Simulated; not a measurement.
# TiGe (singlet): PBE, BLYP, r2SCAN, B97M-V, PBE0, B3LYP, wB97M-V over vertical spin and charge gaps, def2-QZVPP

Aim: run TiGe (singlet) with these functionals over vertical spin and charge gaps, and hold them against the top wave-function level at the same points.

Method: def2-QZVPP, all electrons in the functionals; program: unnamed code, Gaussian basis.

To be run: PBE, BLYP, r2SCAN, B97M-V, PBE0, B3LYP, wB97M-V, at charge 0, singlet; charge 0, triplet; charge 1, doublet.

6 further runs of the same task are left out: 6 set aside as unsound or not needed.

## (1) What is computed

The geometry is a PBE0/def2-TZVP stationary point (not a proven minimum). No spin-orbit coupling is included. The filled d shell of Ge may be among the frozen orbitals whatever the setting's name suggests; the logs give the count.

2 atoms, charge 0, spin multiplicity 1.

Atoms are counted from 1 here; the program's logs count them from 0.

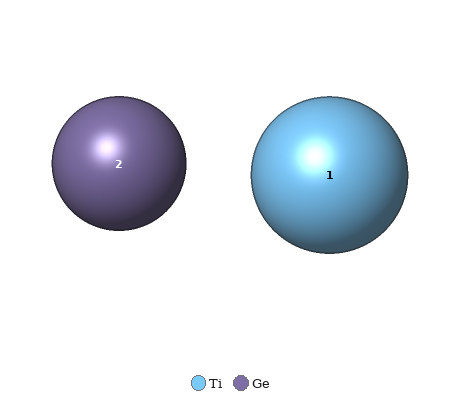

The geometry (titanium blue, germanium purple); atoms are numbered from 1 in the order of the file.

No dispersion term is added; B97M-V, wB97M-V hold VV10 nonlocal correlation. B3LYP takes the VWN-RPA correlation.

The geometry shown and the zero of energy belong to the point charge 0, singlet. The yardstick, RCCSD(T), and other wave-function levels (R restricted, U unrestricted, valence and pair active spaces) come from earlier runs.

## (2) PBE, charge 0, singlet

in.yaml

```yaml
crystal:
  periodic: [false, false, false]
  atoms:
    - {symbol: Ti, position_ang: [0.000000, 0.000000, 0.000000]}
    - {symbol: Ge, position_ang: [0.000000, 0.000000, 2.262198]}
basis:
  gaussian: {orbitals: "def2-QZVPP.json"}
magnetization: {spin_polarized: true, initial_magnetization: 0}
hamiltonian: {xc: {name: PBE}}
output: {orbitals: {seedname: orbitals}}
```

Launch:

```sh
$ dft run in.yaml --threads 2 --pin off --events-out ev --progress --plain --max-ram 24576MiB --backend cuda --devices 0, --max-vram 18GiB
```

The log of the run:

```text
Functional definition: PBE
  name "PBE"
  cite "Perdew, Burke & Ernzerhof, Phys. Rev. Lett. 77, 3865 (1996) doi:10.1103/PhysRevLett.77.3865"
  parent pbe
  parameter kappa = 0.804
  parameter beta = 0.06672455060314922
  exchange = pbe_x(kappa = kappa, mu = beta*pi^2/3)
  correlation = pbe_c(beta = beta)
969 factors; their error is unknown
mean field evaluation 1: about -79576.6411 eV, gradient 1.0e2 eV
mean field evaluation 2: about -79444.1398 eV, gradient 1.9e2 eV
mean field evaluation 4: about -79544.1105 eV, gradient 1.3e2 eV
mean field evaluation 8: about -79596.0856 eV, gradient 7.5e1 eV
mean field evaluation 16: about -79616.8648 eV, gradient 1.4e-5 eV
mean field evaluation 32: about -79616.9523 eV, gradient 1.1e-1 eV
mean field evaluation 64: about -79591.4784 eV, gradient 1.1e2 eV
mean field evaluation 96: about -79615.8384 eV, gradient 8.7e0 eV
mean field evaluation 128: about -79607.0560 eV, gradient 5.0e1 eV
mean field evaluation 160: about -79616.3606 eV, gradient 1.4e-1 eV
mean field evaluation 192: about -79616.8135 eV, gradient 2.8e-1 eV
mean field evaluation 224: about -79616.8131 eV, gradient 3.9e-2 eV
mean field evaluation 256: about -79616.3914 eV, gradient 1.0e0 eV
mean field evaluation 288: about -79611.5031 eV, gradient 2.5e1 eV
mean field evaluation 320: about -79614.2986 eV, gradient 5.9e0 eV
mean field evaluation 352: about -79616.8066 eV, gradient 9.1e-1 eV
mean field -79616.95946830 eV, -2925.8692941464 hartree, gradient 3.7e-6 eV, S^2 0.810267; 28 other end points of the search recorded, 0 dependent functions left out
reference -79616.95950418 eV, -2925.8692954651 hartree; 27, 27 occupied and 155, 155 virtual orbitals, 969 factors
Total energy: -79616.95950418 eV, -2925.8692954651 hartree
```

Wall time 35 s (1 × H100 (card shared with other runs) with 2 threads of AMD EPYC 7R13, shared host); peak host memory 0.88 GiB.

From the report: ⟨S²⟩ of the determinant 0.810 (pure singlet: 0.00). The determinant is far from a pure spin state, so its energy mixes those of several spin states (harmless only where they are near-degenerate, as at dissociation).

## (3) PBE, charge 0, triplet

Changes to in.yaml since step 2:

```diff
@@ -7,3 +7,3 @@
   gaussian: {orbitals: "def2-QZVPP.json"}
-magnetization: {spin_polarized: true, initial_magnetization: 0}
+magnetization: {spin_polarized: true, initial_magnetization: 2}
 hamiltonian: {xc: {name: PBE}}
```

The command is unchanged.

The log of the run, shortened:

```text
Functional definition: PBE
  name "PBE"
  cite "Perdew, Burke & Ernzerhof, Phys. Rev. Lett. 77, 3865 (1996) doi:10.1103/PhysRevLett.77.3865"
  parent pbe
[...]
969 factors; their error is unknown
[...]
mean field -79616.93384323 eV, -2925.8683524426 hartree, gradient 7.7e-6 eV, S^2 2.082759; 11 other end points of the search recorded, 0 dependent functions left out
reference -79616.93387908 eV, -2925.8683537602 hartree; 28, 26 occupied and 154, 156 virtual orbitals, 969 factors
Total energy: -79616.93387908 eV, -2925.8683537602 hartree
```

Run time: 20 s. Hardware: 1 × H100 (card shared with other runs) with 2 threads of AMD EPYC 7R13, shared host; peak host memory 0.86 GiB.

From the report: ⟨S²⟩ of the determinant 2.083 (pure triplet: 2.00).

From charge 0, singlet: +0.026 eV.

## (4) PBE, charge 1, doublet

Changes to in.yaml since step 3:

```diff
@@ -7,3 +7,4 @@
   gaussian: {orbitals: "def2-QZVPP.json"}
-magnetization: {spin_polarized: true, initial_magnetization: 2}
+total_charge: 1
+magnetization: {spin_polarized: true, initial_magnetization: 1}
 hamiltonian: {xc: {name: PBE}}
```

Launched as before.

The log of the run, shortened:

```text
Functional definition: PBE
  name "PBE"
  cite "Perdew, Burke & Ernzerhof, Phys. Rev. Lett. 77, 3865 (1996) doi:10.1103/PhysRevLett.77.3865"
  parent pbe
[...]
969 factors; their error is unknown
[...]
mean field -79610.26584746 eV, -2925.6233081179 hartree, gradient 3.5e-6 eV, S^2 1.453795; 39 other end points of the search recorded, 0 dependent functions left out
reference -79610.26588479 eV, -2925.6233094898 hartree; 27, 26 occupied and 155, 156 virtual orbitals, 969 factors
Total energy: -79610.26588479 eV, -2925.6233094898 hartree
```

It took 88 s on 1 × H100 (card shared with other runs) with 2 threads of AMD EPYC 7R13, shared host; peak host memory 0.89 GiB.

From the report: ⟨S²⟩ of the determinant 1.454 (pure doublet: 0.75). The determinant is far from a pure spin state, so its energy mixes those of several spin states (harmless only where they are near-degenerate, as at dissociation).

From charge 0, singlet: +6.694 eV.

## (5) BLYP, charge 0, singlet

in.yaml

```yaml
crystal:
  periodic: [false, false, false]
  atoms:
    - {symbol: Ti, position_ang: [0.000000, 0.000000, 0.000000]}
    - {symbol: Ge, position_ang: [0.000000, 0.000000, 2.262198]}
basis:
  gaussian: {orbitals: "def2-QZVPP.json"}
magnetization: {spin_polarized: true, initial_magnetization: 0}
hamiltonian: {xc: {name: BLYP}}
```

Launched as before.

The log of the run, shortened:

```text
Functional definition: BLYP
  name "BLYP"
  cite "Becke, Phys. Rev. A 38, 3098 (1988) doi:10.1103/PhysRevA.38.3098"
  cite "Lee, Yang & Parr, Phys. Rev. B 37, 785 (1988) doi:10.1103/PhysRevB.37.785"
[...]
969 factors; their error is unknown
[...]
mean field -79634.19711432 eV, -2926.5027659538 hartree, gradient 6.5e-6 eV, S^2 0.615197; 20 other end points of the search recorded, 0 dependent functions left out
reference -79634.19735210 eV, -2926.5027746922 hartree; 27, 27 occupied and 155, 155 virtual orbitals, 969 factors
Total energy: -79634.19735210 eV, -2926.5027746922 hartree
```

Run time: 44 s. Hardware: 1 × H100 (card shared with other runs) with 2 threads of AMD EPYC 7R13, shared host; peak host memory 0.88 GiB.

From the report: ⟨S²⟩ of the determinant 0.615 (pure singlet: 0.00). The determinant is far from a pure spin state, so its energy mixes those of several spin states (harmless only where they are near-degenerate, as at dissociation).

## (6) BLYP, charge 0, triplet

Changes to in.yaml since step 5:

```diff
@@ -7,3 +7,3 @@
   gaussian: {orbitals: "def2-QZVPP.json"}
-magnetization: {spin_polarized: true, initial_magnetization: 0}
+magnetization: {spin_polarized: true, initial_magnetization: 2}
 hamiltonian: {xc: {name: BLYP}}
```

Same command.

The log of the run, shortened:

```text
Functional definition: BLYP
  name "BLYP"
  cite "Becke, Phys. Rev. A 38, 3098 (1988) doi:10.1103/PhysRevA.38.3098"
  cite "Lee, Yang & Parr, Phys. Rev. B 37, 785 (1988) doi:10.1103/PhysRevB.37.785"
[...]
969 factors; their error is unknown
[...]
mean field -79634.13577164 eV, -2926.5005116519 hartree, gradient 2.7e-6 eV, S^2 2.086119; 20 other end points of the search recorded, 0 dependent functions left out
reference -79634.13600916 eV, -2926.5005203805 hartree; 28, 26 occupied and 154, 156 virtual orbitals, 969 factors
Total energy: -79634.13600916 eV, -2926.5005203805 hartree
```

It took 26 s on 1 × H100 (card shared with other runs) with 2 threads of AMD EPYC 7R13, shared host; peak host memory 0.87 GiB.

From the report: ⟨S²⟩ of the determinant 2.086 (pure triplet: 2.00).

From charge 0, singlet: +0.061 eV.

## (7) BLYP, charge 1, doublet

Changes to in.yaml since step 6:

```diff
@@ -7,3 +7,4 @@
   gaussian: {orbitals: "def2-QZVPP.json"}
-magnetization: {spin_polarized: true, initial_magnetization: 2}
+total_charge: 1
+magnetization: {spin_polarized: true, initial_magnetization: 1}
 hamiltonian: {xc: {name: BLYP}}
```

Same command.

The log of the run, shortened:

```text
Functional definition: BLYP
  name "BLYP"
  cite "Becke, Phys. Rev. A 38, 3098 (1988) doi:10.1103/PhysRevA.38.3098"
  cite "Lee, Yang & Parr, Phys. Rev. B 37, 785 (1988) doi:10.1103/PhysRevB.37.785"
[...]
969 factors; their error is unknown
[...]
mean field -79627.54096684 eV, -2926.2581570455 hartree, gradient 2.8e-6 eV, S^2 1.451309; 39 other end points of the search recorded, 0 dependent functions left out
reference -79627.54122277 eV, -2926.2581664509 hartree; 27, 26 occupied and 155, 156 virtual orbitals, 969 factors
Total energy: -79627.54122277 eV, -2926.2581664509 hartree
```

Wall time 1.7 min (1 × H100 (card shared with other runs) with 2 threads of AMD EPYC 7R13, shared host); peak host memory 0.89 GiB.

From the report: ⟨S²⟩ of the determinant 1.451 (pure doublet: 0.75). The determinant is far from a pure spin state, so its energy mixes those of several spin states (harmless only where they are near-degenerate, as at dissociation).

From charge 0, singlet: +6.656 eV.

## (8) r2SCAN, charge 0, singlet

in.yaml

```yaml
crystal:
  periodic: [false, false, false]
  atoms:
    - {symbol: Ti, position_ang: [0.000000, 0.000000, 0.000000]}
    - {symbol: Ge, position_ang: [0.000000, 0.000000, 2.262198]}
basis:
  gaussian: {orbitals: "def2-QZVPP.json"}
magnetization: {spin_polarized: true, initial_magnetization: 0}
hamiltonian: {xc: {name: r2SCAN}}
```

Launched as before.

The log of the run, shortened:

```text
Functional definition: r2SCAN
  name "r2SCAN"
  cite "Furness, Kaplan, Ning, Perdew & Sun, J. Phys. Chem. Lett. 11, 8208 (2020) doi:10.1021/acs.jpclett.0c02405"
  cite "Furness, Kaplan, Ning, Perdew & Sun, J. Phys. Chem. Lett. 11, 9248 (2020) doi:10.1021/acs.jpclett.0c03077"
  parent r2scan
[...]
969 factors; their error is unknown
[...]
mean field -79630.06198340 eV, -2926.3508026953 hartree, gradient 2.1e-6 eV, S^2 1.660747; 35 other end points of the search recorded, 0 dependent functions left out
reference -79630.06200616 eV, -2926.3508035318 hartree; 27, 27 occupied and 155, 155 virtual orbitals, 969 factors
Total energy: -79630.06200616 eV, -2926.3508035318 hartree
```

Wall time 85 s (1 × H100 (card shared with other runs) with 2 threads of AMD EPYC 7R13, shared host); peak host memory 0.95 GiB.

From the report: ⟨S²⟩ of the determinant 1.661 (pure singlet: 0.00). The determinant is far from a pure spin state, so its energy mixes those of several spin states (harmless only where they are near-degenerate, as at dissociation).

## (9) r2SCAN, charge 0, triplet

Changes to in.yaml since step 8:

```diff
@@ -7,3 +7,3 @@
   gaussian: {orbitals: "def2-QZVPP.json"}
-magnetization: {spin_polarized: true, initial_magnetization: 0}
+magnetization: {spin_polarized: true, initial_magnetization: 2}
 hamiltonian: {xc: {name: r2SCAN}}
```

The command is unchanged.

The log of the run, shortened:

```text
Functional definition: r2SCAN
  name "r2SCAN"
  cite "Furness, Kaplan, Ning, Perdew & Sun, J. Phys. Chem. Lett. 11, 8208 (2020) doi:10.1021/acs.jpclett.0c02405"
  cite "Furness, Kaplan, Ning, Perdew & Sun, J. Phys. Chem. Lett. 11, 9248 (2020) doi:10.1021/acs.jpclett.0c03077"
  parent r2scan
[...]
969 factors; their error is unknown
[...]
mean field -79630.06540249 eV, -2926.3509283447 hartree, gradient 2.9e-6 eV, S^2 2.644670; 20 other end points of the search recorded, 0 dependent functions left out
reference -79630.06542597 eV, -2926.3509292074 hartree; 28, 26 occupied and 154, 156 virtual orbitals, 969 factors
Total energy: -79630.06542597 eV, -2926.3509292074 hartree
```

Wall time 32 s (1 × H100 (card shared with other runs) with 2 threads of AMD EPYC 7R13, shared host); peak host memory 0.92 GiB.

From the report: ⟨S²⟩ of the determinant 2.645 (pure triplet: 2.00). The determinant is far from a pure spin state, so its energy mixes those of several spin states (harmless only where they are near-degenerate, as at dissociation).

From charge 0, singlet: -0.003 eV.

## (10) r2SCAN, charge 1, doublet

Changes to in.yaml since step 9:

```diff
@@ -7,3 +7,4 @@
   gaussian: {orbitals: "def2-QZVPP.json"}
-magnetization: {spin_polarized: true, initial_magnetization: 2}
+total_charge: 1
+magnetization: {spin_polarized: true, initial_magnetization: 1}
 hamiltonian: {xc: {name: r2SCAN}}
```

The command is unchanged.

The log of the run, shortened:

```text
Functional definition: r2SCAN
  name "r2SCAN"
  cite "Furness, Kaplan, Ning, Perdew & Sun, J. Phys. Chem. Lett. 11, 8208 (2020) doi:10.1021/acs.jpclett.0c02405"
  cite "Furness, Kaplan, Ning, Perdew & Sun, J. Phys. Chem. Lett. 11, 9248 (2020) doi:10.1021/acs.jpclett.0c03077"
  parent r2scan
[...]
969 factors; their error is unknown
[...]
mean field -79623.48321496 eV, -2926.1090374145 hartree, gradient 2.4e-6 eV, S^2 2.029803; 39 other end points of the search recorded, 0 dependent functions left out
reference -79623.48323122 eV, -2926.1090380119 hartree; 27, 26 occupied and 155, 156 virtual orbitals, 969 factors
Total energy: -79623.48323122 eV, -2926.1090380119 hartree
```

Run time: 58 s. Hardware: 1 × H100 (card shared with other runs) with 2 threads of AMD EPYC 7R13, shared host; peak host memory 0.91 GiB.

From the report: ⟨S²⟩ of the determinant 2.030 (pure doublet: 0.75). The determinant is far from a pure spin state, so its energy mixes those of several spin states (harmless only where they are near-degenerate, as at dissociation).

From charge 0, singlet: +6.579 eV.

## (11) B97M-V, charge 0, singlet

in.yaml

```yaml
crystal:
  periodic: [false, false, false]
  atoms:
    - {symbol: Ti, position_ang: [0.000000, 0.000000, 0.000000]}
    - {symbol: Ge, position_ang: [0.000000, 0.000000, 2.262198]}
basis:
  gaussian: {orbitals: "def2-QZVPP.json"}
magnetization: {spin_polarized: true, initial_magnetization: 0}
hamiltonian: {xc: {name: B97M-V}}
```

The command is unchanged.

The log of the run, shortened:

```text
Functional definition: B97M-V
  name "B97M-V"
  cite "Mardirossian & Head-Gordon, J. Chem. Phys. 142, 074111 (2015) doi:10.1063/1.4907719"
  cite "Becke, J. Chem. Phys. 107, 8554 (1997) doi:10.1063/1.475007"
  cite "Vydrov & Van Voorhis, J. Chem. Phys. 133, 244103 (2010) doi:10.1063/1.3521275"
  # Of w^i u^j: cxij and so on, Table III.
[...]
  gx(w, u) = cx00 + cx01*u + cx02*u^2 + (cx10 + cx11*u)*w
  gss(w, u) = css00 + css02*u^2 + css10*w + (css32*w^3 + css42*w^4)*u^2
  gos(w, u) = cos00 + cos01*u + cos03*u^3 + cos10*w + cos32*w^3*u^2
[...]
      + integral(e_c_pw_mod_opposite_spin*gos(b97_w_opposite, b97_u_opposite)) + vv10(b, c)
969 factors; their error is unknown
[...]
mean field -79614.45922659 eV, -2925.7774119586 hartree, gradient 7.4e-6 eV, S^2 1.345511; 31 other end points of the search recorded, 0 dependent functions left out
reference -79614.45928125 eV, -2925.7774139673 hartree; 27, 27 occupied and 155, 155 virtual orbitals, 969 factors
Total energy: -79614.45928125 eV, -2925.7774139673 hartree
```

Wall time 88 s (1 × H100 (card shared with other runs) with 2 threads of AMD EPYC 7R13, shared host); peak host memory 1 GiB.

From the report: ⟨S²⟩ of the determinant 1.346 (pure singlet: 0.00). The determinant is far from a pure spin state, so its energy mixes those of several spin states (harmless only where they are near-degenerate, as at dissociation).

## (12) B97M-V, charge 0, triplet

Changes to in.yaml since step 11:

```diff
@@ -7,3 +7,3 @@
   gaussian: {orbitals: "def2-QZVPP.json"}
-magnetization: {spin_polarized: true, initial_magnetization: 0}
+magnetization: {spin_polarized: true, initial_magnetization: 2}
 hamiltonian: {xc: {name: B97M-V}}
```

The command is unchanged.

The log of the run, shortened:

```text
Functional definition: B97M-V
  name "B97M-V"
  cite "Mardirossian & Head-Gordon, J. Chem. Phys. 142, 074111 (2015) doi:10.1063/1.4907719"
  cite "Becke, J. Chem. Phys. 107, 8554 (1997) doi:10.1063/1.475007"
  cite "Vydrov & Van Voorhis, J. Chem. Phys. 133, 244103 (2010) doi:10.1063/1.3521275"
  # Of w^i u^j: cxij and so on, Table III.
[...]
  gx(w, u) = cx00 + cx01*u + cx02*u^2 + (cx10 + cx11*u)*w
  gss(w, u) = css00 + css02*u^2 + css10*w + (css32*w^3 + css42*w^4)*u^2
  gos(w, u) = cos00 + cos01*u + cos03*u^3 + cos10*w + cos32*w^3*u^2
[...]
      + integral(e_c_pw_mod_opposite_spin*gos(b97_w_opposite, b97_u_opposite)) + vv10(b, c)
969 factors; their error is unknown
[...]
mean field -79614.49918329 eV, -2925.7788803401 hartree, gradient 8.8e-6 eV, S^2 2.449507; 8 other end points of the search recorded, 0 dependent functions left out
reference -79614.49923703 eV, -2925.7788823151 hartree; 28, 26 occupied and 154, 156 virtual orbitals, 969 factors
Total energy: -79614.49923703 eV, -2925.7788823151 hartree
```

Wall time 21 s (1 × H100 (card shared with other runs) with 2 threads of AMD EPYC 7R13, shared host); peak host memory 0.98 GiB.

From the report: ⟨S²⟩ of the determinant 2.450 (pure triplet: 2.00).

From charge 0, singlet: -0.040 eV.

## (13) B97M-V, charge 1, doublet

Changes to in.yaml since step 12:

```diff
@@ -7,3 +7,4 @@
   gaussian: {orbitals: "def2-QZVPP.json"}
-magnetization: {spin_polarized: true, initial_magnetization: 2}
+total_charge: 1
+magnetization: {spin_polarized: true, initial_magnetization: 1}
 hamiltonian: {xc: {name: B97M-V}}
```

The command is unchanged.

The log of the run, shortened:

```text
Functional definition: B97M-V
  name "B97M-V"
  cite "Mardirossian & Head-Gordon, J. Chem. Phys. 142, 074111 (2015) doi:10.1063/1.4907719"
  cite "Becke, J. Chem. Phys. 107, 8554 (1997) doi:10.1063/1.475007"
  cite "Vydrov & Van Voorhis, J. Chem. Phys. 133, 244103 (2010) doi:10.1063/1.3521275"
  # Of w^i u^j: cxij and so on, Table III.
[...]
  gx(w, u) = cx00 + cx01*u + cx02*u^2 + (cx10 + cx11*u)*w
  gss(w, u) = css00 + css02*u^2 + css10*w + (css32*w^3 + css42*w^4)*u^2
  gos(w, u) = cos00 + cos01*u + cos03*u^3 + cos10*w + cos32*w^3*u^2
[...]
      + integral(e_c_pw_mod_opposite_spin*gos(b97_w_opposite, b97_u_opposite)) + vv10(b, c)
969 factors; their error is unknown
[...]
mean field -79607.82183863 eV, -2925.5334924498 hartree, gradient 9.2e-6 eV, S^2 1.770681; 32 other end points of the search recorded, 0 dependent functions left out
reference -79607.82189348 eV, -2925.5334944656 hartree; 27, 26 occupied and 155, 156 virtual orbitals, 969 factors
Total energy: -79607.82189348 eV, -2925.5334944656 hartree
```

It took 55 s on 1 × H100 (card shared with other runs) with 2 threads of AMD EPYC 7R13, shared host; peak host memory 1 GiB.

From the report: ⟨S²⟩ of the determinant 1.771 (pure doublet: 0.75). The determinant is far from a pure spin state, so its energy mixes those of several spin states (harmless only where they are near-degenerate, as at dissociation).

From charge 0, singlet: +6.637 eV.

## (14) PBE0, charge 0, singlet

in.yaml

```yaml
crystal:
  periodic: [false, false, false]
  atoms:
    - {symbol: Ti, position_ang: [0.000000, 0.000000, 0.000000]}
    - {symbol: Ge, position_ang: [0.000000, 0.000000, 2.262198]}
basis:
  gaussian: {orbitals: "def2-QZVPP.json"}
magnetization: {spin_polarized: true, initial_magnetization: 0}
hamiltonian: {xc: {name: PBE0}}
output: {orbitals: {seedname: orbitals}}
```

Launched as before.

The log of the run, shortened:

```text
Functional definition: PBE0
  name "PBE0"
  cite "Adamo & Barone, J. Chem. Phys. 110, 6158 (1999) doi:10.1063/1.478522"
  cite "Perdew, Burke & Ernzerhof, Phys. Rev. Lett. 77, 3865 (1996) doi:10.1103/PhysRevLett.77.3865"
  parent pbe
[...]
1095 factors; their error is unknown
[...]
mean field -79618.48511562 eV, -2925.9253606516 hartree, gradient 3.6e-6 eV, S^2 1.670297; 18 other end points of the search recorded, 0 dependent functions left out
reference -79618.48514402 eV, -2925.9253616953 hartree; 27, 27 occupied and 155, 155 virtual orbitals, 1095 factors
Total energy: -79618.48514402 eV, -2925.9253616953 hartree
```

It took 19 s on 1 × H100 (card shared with other runs) with 2 threads of AMD EPYC 7R13, shared host; peak host memory 0.86 GiB.

From the report: ⟨S²⟩ of the determinant 1.670 (pure singlet: 0.00). The determinant is far from a pure spin state, so its energy mixes those of several spin states (harmless only where they are near-degenerate, as at dissociation).

## (15) PBE0, charge 0, triplet

Changes to in.yaml since step 14:

```diff
@@ -7,3 +7,3 @@
   gaussian: {orbitals: "def2-QZVPP.json"}
-magnetization: {spin_polarized: true, initial_magnetization: 0}
+magnetization: {spin_polarized: true, initial_magnetization: 2}
 hamiltonian: {xc: {name: PBE0}}
```

Launched as before.

The log of the run, shortened:

```text
Functional definition: PBE0
  name "PBE0"
  cite "Adamo & Barone, J. Chem. Phys. 110, 6158 (1999) doi:10.1063/1.478522"
  cite "Perdew, Burke & Ernzerhof, Phys. Rev. Lett. 77, 3865 (1996) doi:10.1103/PhysRevLett.77.3865"
  parent pbe
[...]
1095 factors; their error is unknown
[...]
mean field -79618.46892491 eV, -2925.9247656539 hartree, gradient 4.3e-6 eV, S^2 2.525414; 24 other end points of the search recorded, 0 dependent functions left out
reference -79618.46895222 eV, -2925.9247666577 hartree; 28, 26 occupied and 154, 156 virtual orbitals, 1095 factors
Total energy: -79618.46895222 eV, -2925.9247666577 hartree
```

Wall time 25 s (1 × H100 (card shared with other runs) with 2 threads of AMD EPYC 7R13, shared host); peak host memory 0.85 GiB.

From the report: ⟨S²⟩ of the determinant 2.525 (pure triplet: 2.00). The determinant is far from a pure spin state, so its energy mixes those of several spin states (harmless only where they are near-degenerate, as at dissociation).

From charge 0, singlet: +0.016 eV.

(Part 1 of 2 ends here.)
